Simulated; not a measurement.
## The vacancy V_Si in SiO2 (P3_221) at charge −1

Wanted: the geometry of V_Si at charge −1 in SiO2 (P3_221), and the states that it brings. We take a cell of 72 host atoms with 1 Si taken out.

Program: an electronic-structure code. Level of theory: plane-wave PAW DFT, PBEsol; relaxation and single points of a defect supercell at fixed charge in a uniform background. Results are calculated unless marked as measured.

## (1) The structure

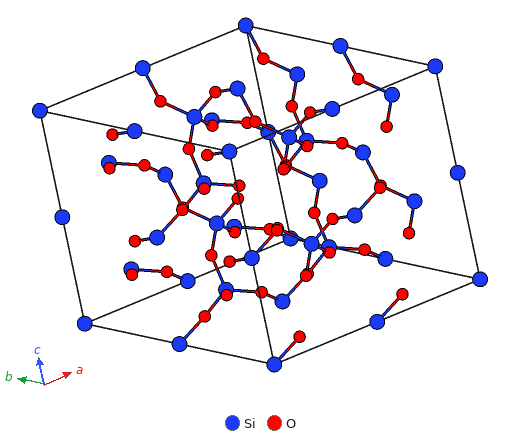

Start, viewed from a free direction; silicon blue, oxygen red. Bonds to atoms that aren't drawn are left out. Some periodic images of atoms are drawn too.

The cell holds 71 atoms: 23 Si and 48 O. Its edges and angles: a = 9.896 Å, b = 9.896 Å, c = 10.882 Å, α = 90.0°, β = 90.0°, γ = 120.0°. It derives from SiO2 (space group P3_221). Nearest the centre at fractional (0.265, 0.265, 0.500): O16 at 1.62 Å, O5 at 1.62 Å, O7 at 1.62 Å, O14 at 1.62 Å, Si20 at 3.08 Å, Si45 at 3.08 Å, Si10 at 3.08 Å, Si3 at 3.08 Å. The cell carries charge −1.

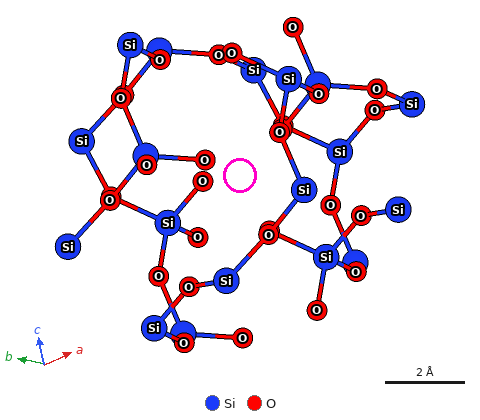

The atoms within 5 Å of the centre. A ring marks the centre wherever it is empty.

Screening for the image-charge correction: ε∞ = (2.49, 2.49, 2.52), ε0 = (4.62, 4.62, 4.85), from a response run on this crystal (DFPT, PBEsol) at that run's own cell.

The cell's shortest repeat is 9.9 Å.

Spin is on, and the cell's moment is fixed at 3 μB.

## (2) Geometry, PBEsol

Each atom starts 0.05 Å or so off its site in a random direction: a symmetric start keeps its symmetry, and would miss off-centre moves and Jahn–Teller distortions. Forces are taken at one point at (¼, ¼, ¼). The cell holds 1 electron more than the neutral one, with a uniform background that keeps it neutral on the whole. The moment is locked at 3 μB to get this spin state; other moments, where tried, are runs of their own.

qm1_M3.relax/input.yaml reads:

```yaml
crystal:
  lattice:
    - [9.89597334, 0.0, 0.0]
    - [-4.94798667, 8.57016431, 0.0]
    - [0.0, 0.0, 10.88247842]
  atoms:
    - { symbol: Si, position: [0.0, 0.23518716, 0.16666667] }
    - { symbol: Si, position: [0.26481284, 0.26481284, 0.0] }
    - { symbol: Si, position: [0.23518716, 0.0, 0.33333333] }
    - { symbol: O, position: [0.0728039, 0.36653248, 0.27390324] }
    - { symbol: O, position: [0.29372858, 0.4271961, 0.44056991] }
    - { symbol: O, position: [0.13346752, 0.20627142, 0.10723658] }
    - { symbol: O, position: [0.20627142, 0.13346752, 0.39276342] }
    - { symbol: O, position: [0.4271961, 0.29372858, 0.05943009] }
    - { symbol: O, position: [0.36653248, 0.0728039, 0.22609676] }
    - { symbol: Si, position: [0.0, 0.23518716, 0.66666667] }
    - { symbol: Si, position: [0.23518716, 0.0, 0.83333333] }
    - { symbol: O, position: [0.0728039, 0.36653248, 0.77390324] }
    - { symbol: O, position: [0.29372858, 0.4271961, 0.94056991] }
    - { symbol: O, position: [0.13346752, 0.20627142, 0.60723658] }
    - { symbol: O, position: [0.20627142, 0.13346752, 0.89276342] }
    - { symbol: O, position: [0.4271961, 0.29372858, 0.55943009] }
    - { symbol: O, position: [0.36653248, 0.0728039, 0.72609676] }
    - { symbol: Si, position: [0.0, 0.73518716, 0.16666667] }
    - { symbol: Si, position: [0.26481284, 0.76481284, 0.0] }
    - { symbol: Si, position: [0.23518716, 0.5, 0.33333333] }
    - { symbol: O, position: [0.0728039, 0.86653248, 0.27390324] }
    - { symbol: O, position: [0.29372858, 0.9271961, 0.44056991] }
    - { symbol: O, position: [0.13346752, 0.70627142, 0.10723658] }
    - { symbol: O, position: [0.20627142, 0.63346752, 0.39276342] }
    - { symbol: O, position: [0.4271961, 0.79372858, 0.05943009] }
    - { symbol: O, position: [0.36653248, 0.5728039, 0.22609676] }
    - { symbol: Si, position: [0.0, 0.73518716, 0.66666667] }
    - { symbol: Si, position: [0.26481284, 0.76481284, 0.5] }
    - { symbol: Si, position: [0.23518716, 0.5, 0.83333333] }
    - { symbol: O, position: [0.0728039, 0.86653248, 0.77390324] }
    - { symbol: O, position: [0.29372858, 0.9271961, 0.94056991] }
    - { symbol: O, position: [0.13346752, 0.70627142, 0.60723658] }
    - { symbol: O, position: [0.20627142, 0.63346752, 0.89276342] }
    - { symbol: O, position: [0.4271961, 0.79372858, 0.55943009] }
    - { symbol: O, position: [0.36653248, 0.5728039, 0.72609676] }
    - { symbol: Si, position: [0.5, 0.23518716, 0.16666667] }
    - { symbol: Si, position: [0.76481284, 0.26481284, 0.0] }
    - { symbol: Si, position: [0.73518716, 0.0, 0.33333333] }
    - { symbol: O, position: [0.5728039, 0.36653248, 0.27390324] }
    - { symbol: O, position: [0.79372858, 0.4271961, 0.44056991] }
    - { symbol: O, position: [0.63346752, 0.20627142, 0.10723658] }
    - { symbol: O, position: [0.70627142, 0.13346752, 0.39276342] }
    - { symbol: O, position: [0.9271961, 0.29372858, 0.05943009] }
    - { symbol: O, position: [0.86653248, 0.0728039, 0.22609676] }
    - { symbol: Si, position: [0.5, 0.23518716, 0.66666667] }
    - { symbol: Si, position: [0.76481284, 0.26481284, 0.5] }
    - { symbol: Si, position: [0.73518716, 0.0, 0.83333333] }
    - { symbol: O, position: [0.5728039, 0.36653248, 0.77390324] }
    - { symbol: O, position: [0.79372858, 0.4271961, 0.94056991] }
    - { symbol: O, position: [0.63346752, 0.20627142, 0.60723658] }
    - { symbol: O, position: [0.70627142, 0.13346752, 0.89276342] }
    - { symbol: O, position: [0.9271961, 0.29372858, 0.55943009] }
    - { symbol: O, position: [0.86653248, 0.0728039, 0.72609676] }
    - { symbol: Si, position: [0.5, 0.73518716, 0.16666667] }
    - { symbol: Si, position: [0.76481284, 0.76481284, 0.0] }
    - { symbol: Si, position: [0.73518716, 0.5, 0.33333333] }
    - { symbol: O, position: [0.5728039, 0.86653248, 0.27390324] }
    - { symbol: O, position: [0.79372858, 0.9271961, 0.44056991] }
    - { symbol: O, position: [0.63346752, 0.70627142, 0.10723658] }
    - { symbol: O, position: [0.70627142, 0.63346752, 0.39276342] }
    - { symbol: O, position: [0.9271961, 0.79372858, 0.05943009] }
    - { symbol: O, position: [0.86653248, 0.5728039, 0.22609676] }
    - { symbol: Si, position: [0.5, 0.73518716, 0.66666667] }
    - { symbol: Si, position: [0.76481284, 0.76481284, 0.5] }
    - { symbol: Si, position: [0.73518716, 0.5, 0.83333333] }
    - { symbol: O, position: [0.5728039, 0.86653248, 0.77390324] }
    - { symbol: O, position: [0.79372858, 0.9271961, 0.94056991] }
    - { symbol: O, position: [0.63346752, 0.70627142, 0.60723658] }
    - { symbol: O, position: [0.70627142, 0.63346752, 0.89276342] }
    - { symbol: O, position: [0.9271961, 0.79372858, 0.55943009] }
    - { symbol: O, position: [0.86653248, 0.5728039, 0.72609676] }
  host:
    repeats: [2, 2, 2]
    atoms:
      - { symbol: Si, position: [0.0, 0.47037431, 0.33333333] }
      - { symbol: Si, position: [0.52962569, 0.52962569, 0.0] }
      # ... 7 more atoms of the perfect host
total_charge: -1
basis:
  ecutwfc: 420
  xc_grid: 2
hamiltonian:
  xc: pbesol
kpoints:
  mp_grid: { grid: [1, 1, 1], shift: [0.25, 0.25, 0.25] }
magnetization:
  spin_polarized: true
  initial_magnetization: 3
  spin_locking: { lock_magnetization: hard }
scf:
  occupations: { method: fixed }
  max_iter: 80
output:
  forces: true
  charged_corrections:
    epsilon: [2.49, 2.49, 2.52]
    static_epsilon: [4.62, 4.62, 4.85]
    defect_position: [0.264813, 0.264813, 0.5]
relax:
  f_tol: 0.02
  max_steps: 80
  random_displacement: { amplitude: 0.05, seed: 2456 }
checkpoint:
  write: "../qm1_M3.relax.run"
  compress: false
  write_wavefunctions: true
  write_every: 100000
```

On the command line:

```
dft run input.yaml --threads 8 --pin off --max-ram 22609MiB --backend cpu --events-out ev --progress --plain --runs-dir out
```

Numbers of over 12 decimals in the logs are rounded to 6 here.

The log of the run:

```text
[... repeated set-up lines and file paths are left out, and long positions are rounded to six places ...]
Engine: dft, aarch64-unknown-linux-gnu
Pseudopotentials: kind: paw
Pseudopotential: Si, paw, valence charge 4, recommended cutoff 420 eV (normal), Si.paw
Pseudopotential: O, paw, valence charge 6, recommended cutoff 420 eV (normal), O.paw
Functional definition: PBEsol
  exchange = pbesol_x
  correlation = pbesol_c
Crystal: 71 atoms, lattice volume = 922.944 Å³
Basis set: ecut = 420 eV, 18049 PW (Γ), exchange–correlation on 144×144×150 points (8 copies of the dense FFT grid, shifted against one another)
Bands: 263, of which v1, the nominal top of the filled ones, is band 191 counted from 1 (190 counted from 0)
Symmetry: 1 space group operations
k-points: 1
Non-local potential: Si, projectors of the file, l = 0: 2, l = 1: 2, l = 2: 2
Non-local potential: O, projectors of the file, l = 0: 2, l = 1: 2, l = 2: 1
PAW form: soft (Blöchl's): semilocal exchange-correlation on the pseudo side does not see the compensation charge
PAW frozen core: Si, regenerated for the run's functional, and the local potential with it (the file was generated under x = pbe(κ = 0.804, μ = 0.219515), c = pbe(β = 0.066725))
PAW frozen core: O, regenerated for the run's functional, and the local potential with it (the file was generated under x = pbe(κ = 0.804, μ = 0.219515), c = pbe(β = 0.066725))
PAW one-centre angular grid: Si, 110 points (default); XC on 64 Gauss nodes
PAW one-centre angular grid: O, 110 points (default); XC on 64 Gauss nodes
Initial density: superposition of atomic densities (chi_scale 0.1, normalization cell, long waves kept (reshape's long-wave potential 0.32 eV rms))
Starting moments: Σ|m| = 3 μB on 71 of 71 sites
Initial wavefunctions: pseudopotential atomic-orbital guess
Functional: x = pbesol(κ = 0.804, μ = 0.123457), c = pbesol(β = 0.046)
SCF iter   1: F=—  HF=-41305.033666 eV  |F-HF|=—  |Δ(HF+E_count)|=         —  Δρ=6.23e-2 (↑5.70e-2 ↓6.23e-2)  dr2=1.12e2  dr2_m=2.39e0  M=3.000 μB ∫|m|=3.128 μB  β_m=0.30  ethr=3.10e-3  ⟨swp⟩=4.0  Hψ=1856  notcnv=0  defer=134
preconditioner: auto → Resta (q_TF=auto, 2.354 Å⁻¹)  ε∞=2.9  [insulator: Δε(μ)=0.142 eV  Ē_g=17.401 eV  n_scr=212 (ndim 8)  ℏωp=23.9 eV  f_vac=0.011  ε∞_Penn≈2.9]
spin=Collinear: Resta preconditioning applied to the charge; magnetization (m = ρ↑ − ρ↓) channel mixes plain (no charge-response kernel on spin).
SCF iter   2: F=—  HF=-41280.509679 eV  |F-HF|=—  |Δ(HF+E_count)|=    2.45e1  Δρ=4.08e-2 (↑2.88e-2 ↓4.08e-2)  dr2=3.78e1  dr2_m=2.15e0  M=3.000 μB ∫|m|=3.132 μB  β_m=0.39  ethr=3.10e-3  ⟨swp⟩=3.0  Hψ=934  notcnv=0  defer=139
SCF iter   3: F=—  HF=-41278.832516 eV  |F-HF|=—  |Δ(HF+E_count)|=    1.68e0  Δρ=4.33e-2 (↑1.87e-2 ↓4.33e-2)  dr2=3.35e1  dr2_m=2.54e0  M=3.000 μB ∫|m|=3.189 μB  β_m=0.35  ethr=3.10e-3  ⟨swp⟩=3.0  Hψ=889  notcnv=0  defer=139
SCF iter   4: F=—  HF=-41274.713087 eV  |F-HF|=—  |Δ(HF+E_count)|=    4.12e0  Δρ=2.38e-2 (↑1.21e-2 ↓2.38e-2)  dr2=8.56e0  dr2_m=9.18e-1  M=3.000 μB ∫|m|=3.131 μB  β_m=0.49  ethr=3.10e-3  ⟨swp⟩=2.5  Hψ=843  notcnv=0  defer=139
SCF iter   5: F=—  HF=-41275.428092 eV  |F-HF|=—  |Δ(HF+E_count)|=   7.15e-1  Δρ=3.20e-2 (↑8.38e-3 ↓3.20e-2)  dr2=1.71e1  dr2_m=1.64e0  M=3.000 μB ∫|m|=3.206 μB  β_m=0.39  ethr=2.25e-3  ⟨swp⟩=2.5  Hψ=843  notcnv=0  defer=140
SCF iter   6: F=—  HF=-41274.782942 eV  |F-HF|=—  |Δ(HF+E_count)|=   6.45e-1  Δρ=2.60e-2 (↑4.49e-3 ↓2.60e-2)  dr2=1.08e1  dr2_m=1.20e0  M=3.000 μB ∫|m|=3.172 μB  β_m=0.29  ethr=2.25e-3  ⟨swp⟩=2.0  Hψ=681  notcnv=0  defer=138
SCF iter   7: F=—  HF=-41274.276162 eV  |F-HF|=—  |Δ(HF+E_count)|=   5.07e-1  Δρ=1.56e-2 (↑2.35e-3 ↓1.56e-2)  dr2=3.72e0  dr2_m=4.27e-1  M=3.000 μB ∫|m|=3.115 μB  β_m=0.28  ethr=2.25e-3  ⟨swp⟩=2.0  Hψ=554  notcnv=0  defer=137
SCF iter   8: F=—  HF=-41274.179303 eV  |F-HF|=—  |Δ(HF+E_count)|=   9.69e-2  Δρ=1.09e-2 (↑1.19e-3 ↓1.09e-2)  dr2=1.38e0  dr2_m=2.50e-1  M=3.000 μB ∫|m|=3.113 μB  β_m=0.64  ethr=9.75e-4  ⟨swp⟩=2.0  Hψ=394  notcnv=0  defer=137
SCF iter   9: F=—  HF=-41274.201408 eV  |F-HF|=—  |Δ(HF+E_count)|=   2.21e-2  Δρ=7.94e-3 (↑8.22e-4 ↓7.94e-3)  dr2=7.69e-1  dr2_m=1.39e-1  M=3.000 μB ∫|m|=3.113 μB  β_m=0.72  ethr=3.63e-4  ⟨swp⟩=2.0  Hψ=611  notcnv=0  defer=140
SCF iter  10: F=—  HF=-41274.235522 eV  |F-HF|=—  |Δ(HF+E_count)|=   3.41e-2  Δρ=8.05e-3 (↑5.69e-4 ↓8.05e-3)  dr2=9.93e-1  dr2_m=1.33e-1  M=3.000 μB ∫|m|=3.120 μB  β_m=0.75  ethr=2.02e-4  ⟨swp⟩=2.0  Hψ=471  notcnv=0  defer=138
SCF iter  11: F=—  HF=-41274.222424 eV  |F-HF|=—  |Δ(HF+E_count)|=   1.31e-2  Δρ=4.73e-3 (↑3.65e-4 ↓4.73e-3)  dr2=3.52e-1  dr2_m=4.61e-2  M=3.000 μB ∫|m|=3.115 μB  β_m=0.68  ethr=2.02e-4  ⟨swp⟩=1.5  Hψ=391  notcnv=0  defer=137
SCF iter  12: F=—  HF=-41274.211819 eV  |F-HF|=—  |Δ(HF+E_count)|=   1.06e-2  Δρ=1.89e-3 (↑1.63e-4 ↓1.89e-3)  dr2=4.53e-2  dr2_m=7.30e-3  M=3.000 μB ∫|m|=3.112 μB  β_m=0.82  ethr=9.25e-5  ⟨swp⟩=1.5  Hψ=390  notcnv=0  defer=138
SCF iter  13: F=—  HF=-41274.212178 eV  |F-HF|=—  |Δ(HF+E_count)|=   3.59e-4  Δρ=1.28e-3 (↑1.88e-4 ↓1.28e-3)  dr2=2.60e-2  dr2_m=3.15e-3  M=3.000 μB ∫|m|=3.111 μB  β_m=0.78  ethr=1.19e-5  ⟨swp⟩=2.0  Hψ=547  notcnv=0  defer=141
[...]
relax step   4: F+E_penalty+E_count = -41277.60188457 eV  Δ(F+E_penalty+E_count) = -1.720e-1 eV  max|allowed force component| = 2.120e-1 eV/Å  Δτ_max = 0.2000 Å  (12 SCF iters, dr2 threshold 2.35e-5 eV, accepted)
relax step   5: F+E_penalty+E_count = -41277.65294411 eV  Δ(F+E_penalty+E_count) = -5.106e-2 eV  max|allowed force component| = 1.764e-1 eV/Å  Δτ_max = 0.0738 Å  (12 SCF iters, dr2 threshold 2.81e-6 eV, accepted)
relax step   6: F+E_penalty+E_count = -41277.65769907 eV  Δ(F+E_penalty+E_count) = -4.755e-3 eV  max|allowed force component| = 3.220e-1 eV/Å  Δτ_max = 0.2000 Å  (15 SCF iters, dr2 threshold 3.72e-6 eV, accepted)
relax step   7: F+E_penalty+E_count = -41277.70449075 eV  Δ(F+E_penalty+E_count) = -4.679e-2 eV  max|allowed force component| = 1.072e-1 eV/Å  Δτ_max = 0.1269 Å  (10 SCF iters, dr2 threshold 7.18e-5 eV, accepted)
relax step   8: F+E_penalty+E_count = -41277.71500098 eV  Δ(F+E_penalty+E_count) = -1.051e-2 eV  max|allowed force component| = 5.166e-2 eV/Å  Δτ_max = 0.0613 Å  (11 SCF iters, dr2 threshold 1.27e-6 eV, accepted)
[...]
relax step   9: F+E_penalty+E_count = -41277.71733149 eV  Δ(F+E_penalty+E_count) = -2.331e-3 eV  max|allowed force component| = 1.381e-2 eV/Å  Δτ_max = 0.0288 Å  (12 SCF iters, accepted)
NSCF: frozen V_eff on 1 k-points
the band table was solved once a step of the walk had ended and its energy, with any forces and stress, was formed, with the checks that follow a solve (2833 applications of the Hamiltonian). They found nothing against the state; [...]
SCF converged after 12 iterations
Stability checked in part: among states of this total moment the steps that led to this state did not find it unstable. No probe was made; neither looks for a lower state of another moment (fixed_total_moment; see scf.lower_state_search)
Magnetization: 3.0000 μB (192.0000 up, 189.0000 down)
Absolute magnetization: 3.1248 μB (∫|ρ↑−ρ↓|, with the PAW one-centre terms)
Spin contamination: 0.0118 ħ² per cell (⟨S²⟩ above its minimum at these occupations)
Per-site moments (μB) at R_I (Å): [(-4.158147574294659e-5, 0.665872), (4.078710673541603e-6, 0.666939), (2.194924582987582e-5, 0.669603), [... 68 left out ...]
Free energy (F): -41277.717331 eV
Harris-Foulkes:  -41277.717331 eV  (|F-HF|=1.24e-10)
Internal energy: -41277.717331 eV  (E = F + TS)
E sigma→0 (E₀):  -41277.717331 eV
Fermi energy:    3.263765 (↑ 2.718216, ↓ 3.263765) eV
--- Per-component energies (eV) ---
  E_band       = -1767.504585
  E_kinetic    = 9558.227387
  E_local      = -23639.572880  (includes V_loc(G=0)·N_el)
  E_nonlocal   = 2882.946351
  E_hartree    = 8428.131740
  E_xc         = -4781.155970
  E_vxc        = -5599.009039  (∫ρ·V_xc dr)
  E_paw        = -18836.079726  (= ΣΔE_a)
  E_vpaw       = -1826.483303  (= ΣTr[D̂ρ^β])
  E_aug_tail   = 0.123412  (compensation charges beyond the density's cutoff)
  E_ewald      = -14892.757361
  E_core_change = 2.419715  (= ΣΔE_core)
  E_smearing   = -0.000000  (= −TS)
  E_closure    = -0.000000  (closes the sum)
  E_deformation_potential = -11.422344  (in the stress; not in F)
  Σ components = -41277.717331   (vs F -41277.717331, Δ=0.00e0)
--- Forces (eV/Å), atoms counted from 1 ---
  atom   1  Si     0.00205978     0.00484477     0.00502062
  atom   2  Si     0.00037528    -0.00401767    -0.00586352
  atom   3  Si    -0.01058062     0.00328993     0.00355077
  atom   4  O     -0.00241810    -0.00814339     0.00395765
  atom   5  O     -0.00383494    -0.01292142    -0.00440428
  [... 1 atom left out ...]
  atom   7  O      0.00085745     0.00709417    -0.00277024
  [... 2 atoms left out ...]
  atom  10  Si     0.01380558    -0.00706564    -0.00386616
  [... 3 atoms left out ...]
  atom  14  O     -0.00027990     0.00006579     0.00614189
  [... 1 atom left out ...]
  atom  16  O      0.00444280    -0.00425347     0.01107886
  atom  17  O     -0.00275482     0.00083182    -0.00117171
  [... 2 atoms left out ...]
  atom  20  Si     0.00084817     0.00672375     0.00255673
  [... 24 atoms left out ...]
  atom  45  Si    -0.00669447     0.00779690    -0.01006732
  [... 26 atoms left out ...]
  max |Σ_I F_I| component: 1.82e-5 eV/Å
--- Charged-cell corrections in eV (Makov–Payne, q = -1.000 e, ε = [4.620, 4.620, 4.850]) ---
  F (periodic)     = -41277.717331  (uncorrected; the corrections below are reported, never added to it)
  E_corr1          = +0.447357  (monopole, q²α_M/2ε̄L, of the cell on which ε is isotropic)
  F Makov-Payne    = -41277.269975  (F + E_corr1; no measured alignment; for a localised charge, not one spread in a band: unchecked)
  no potential alignment in this run, which stands beside a crystal: run the host's input off dft write-host-input, and read the two finished runs by dft place-levels (neither reads a slab, a wire or a sheet, whose cell leaves a vacuum)
--- Band table (eV) ---
  k-point 0 ↑: bands = ["-17.1391", "-17.0005", "-16.9738", "-16.9086", [... 255 left out ...] "13.7387", "13.8166", "13.8477", "13.9079"]
  k-point 0 ↓: bands = ["-17.1358", "-16.9983", "-16.9693", "-16.9051", [... 255 left out ...] "13.7818", "13.8476", "13.8768", "13.9363"]
--- Relaxed structure (9 steps of the walk, 9 accepted, 0 SCFs on fresh bases) ---
  F+E_penalty+E_count = -41277.71733149 eV   max|allowed force component| = 1.381e-2 eV/Å
  atoms:
    - { symbol: Si, position: [-0.001780, 0.234260, 0.169801] }
    - { symbol: Si, position: [0.258289, 0.257944, -0.000365] }
    - { symbol: Si, position: [0.246433, 0.011139, 0.339437] }
    - { symbol: O, position: [0.073606, 0.357076, 0.281544] }
    - { symbol: O, position: [0.285528, 0.442618, 0.475705] }
    [... 1 atom left out ...]
    - { symbol: O, position: [0.231411, 0.152864, 0.400504] }
    [... 2 atoms left out ...]
    - { symbol: Si, position: [0.011029, 0.245950, 0.659884] }
    [... 3 atoms left out ...]
    - { symbol: O, position: [0.153229, 0.231396, 0.599201] }
    [... 1 atom left out ...]
    - { symbol: O, position: [0.442624, 0.285129, 0.523658] }
    - { symbol: O, position: [0.357226, 0.073192, 0.717588] }
    [... 2 atoms left out ...]
    - { symbol: Si, position: [0.230902, 0.490408, 0.349483] }
    [... 24 atoms left out ...]
    - { symbol: Si, position: [0.490671, 0.230615, 0.649859] }
    [... 26 atoms left out ...]
```

Wall time 3.7 min (8 threads of Arm Neoverse V2, shared host); peak memory 2.7 GiB.

Relaxation path:

```csv
step,energy less that of the first step (eV),largest force component (eV/Å)
1,0.0000,4.2172
2,-1.9269,2.6544
3,-3.2195,0.6134
4,-3.3915,0.2120
5,-3.4425,0.1764
6,-3.4473,0.3220
7,-3.4941,0.1072
8,-3.5046,0.0517
9,-3.5069,0.0138
```

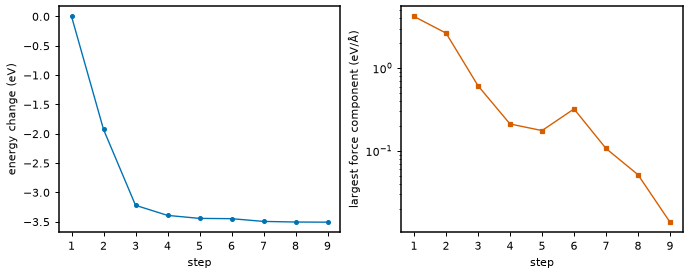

Energy and largest force along the relaxation.

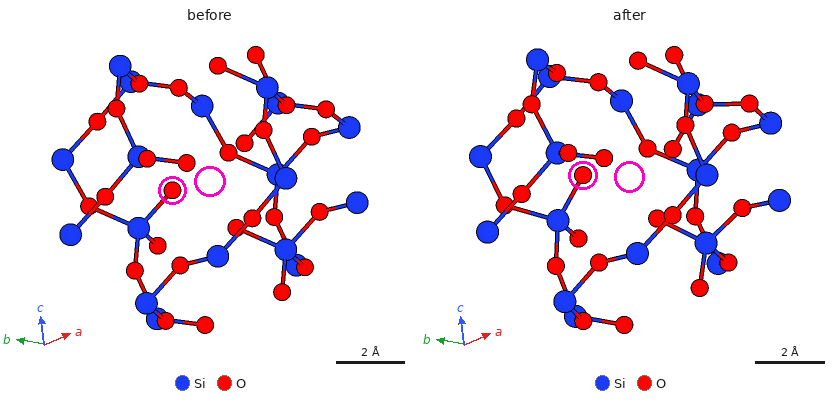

Before and after: the atoms that start within 5 Å of the centre. O5, which moves most, is ringed if it is among them. A ring with no atom in it marks the empty centre.

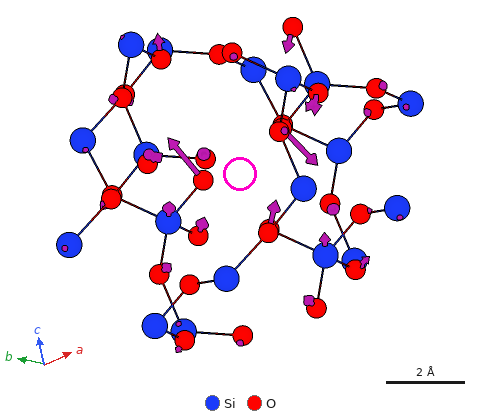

Displacements in the relaxation from the typed sites near the centre, exaggerated, the mean shift taken out; the longest in the cell stands for 0.44 Å. A ring marks the centre wherever it is empty.

The atoms that moved most (Å, from the sites as typed, ahead of the random displacement, the mean shift of all atoms taken out):

```csv
atom,dx,dy,dz,length
O5,-0.158,0.137,0.386,0.439
O16,0.195,-0.069,-0.385,0.438
O14,0.071,0.220,-0.084,0.246
O7,0.153,0.171,0.088,0.245
Si20,0.005,-0.078,0.180,0.196
Si45,-0.070,-0.035,-0.179,0.195
O26,0.040,-0.077,0.163,0.185
O48,-0.085,-0.004,-0.162,0.183
```

The largest force component ends at 0.0138 eV/Å, within the tolerance of 0.02 eV/Å. The energy fell by 3.51 eV, counted from the randomly displaced start.

The atoms nearest to the centre after the run:

```csv
atom,distance (Å)
O14,1.459
O7,1.464
O5,1.687
O16,1.688
Si45,2.920
Si20,2.920
Si10,2.983
Si3,2.989
```

(Part 1 of 2 ends here.)

[Logs are printed without paths, hosts, clocks, repeated set-up lines and the standing remarks that a program may print on its own settings, such as how far it seeks lower states.]

[Hosts, paths, dates, database ids (printed as entryN), source tags and the programs' standing remarks are cut or masked in the printed files.]

[A defect's name tells the site on which it was built; relaxed atoms can leave that site.]

[For some hosts the program warned that the k-mesh of the response run may be too coarse for force constants and the static dielectric constant; such warnings are not shown here.]
